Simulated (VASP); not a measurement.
# Band structures of ZnS and ZnSe

ZnS and ZnSe in one structure type (F4̄3m), both computed with PBE0 in VASP. They differ in one element alone, S and Se, which stand in one column of the periodic table. Each panel has its zero at its own valence-band top.

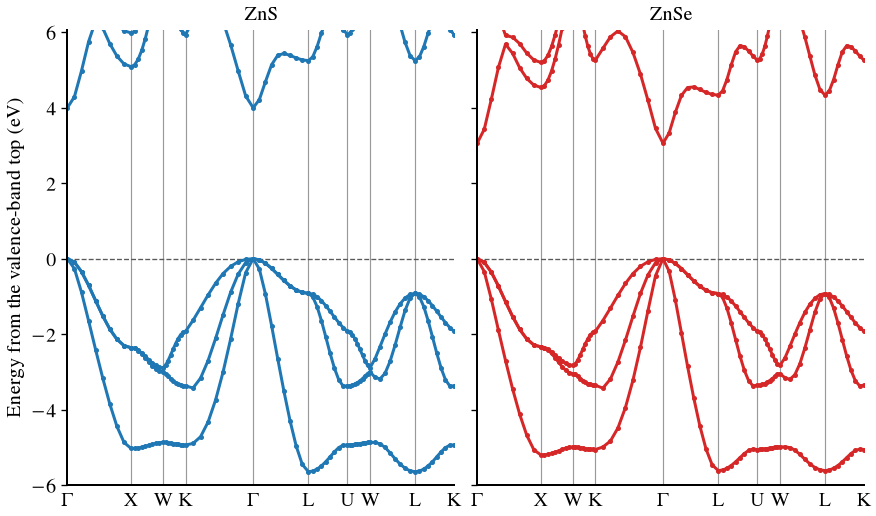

```
compound  a (Å)  gap on the path (eV)    kind  valence top  conduction bottom
     ZnS   5.41                  4.00  direct            Γ                  Γ
    ZnSe   5.67                  3.06  direct            Γ                  Γ
```

From ZnS to ZnSe the gap falls, from 4.00 to 3.06 eV. Both gaps are direct on this path. Spin–orbit coupling is left out, which matters most for the heaviest of them.

Run times and hardware (VASP, SCF and bands, PBE0, 2 atoms, k-mesh 5×5×5, cutoff 350 eV), all on 4 MPI ranks of Intel Xeon 6975P-C (Granite Rapids), shared host:

| formula | wall time |
| --- | --- |
| ZnS | 2.6 min |
| ZnSe | 2.8 min |
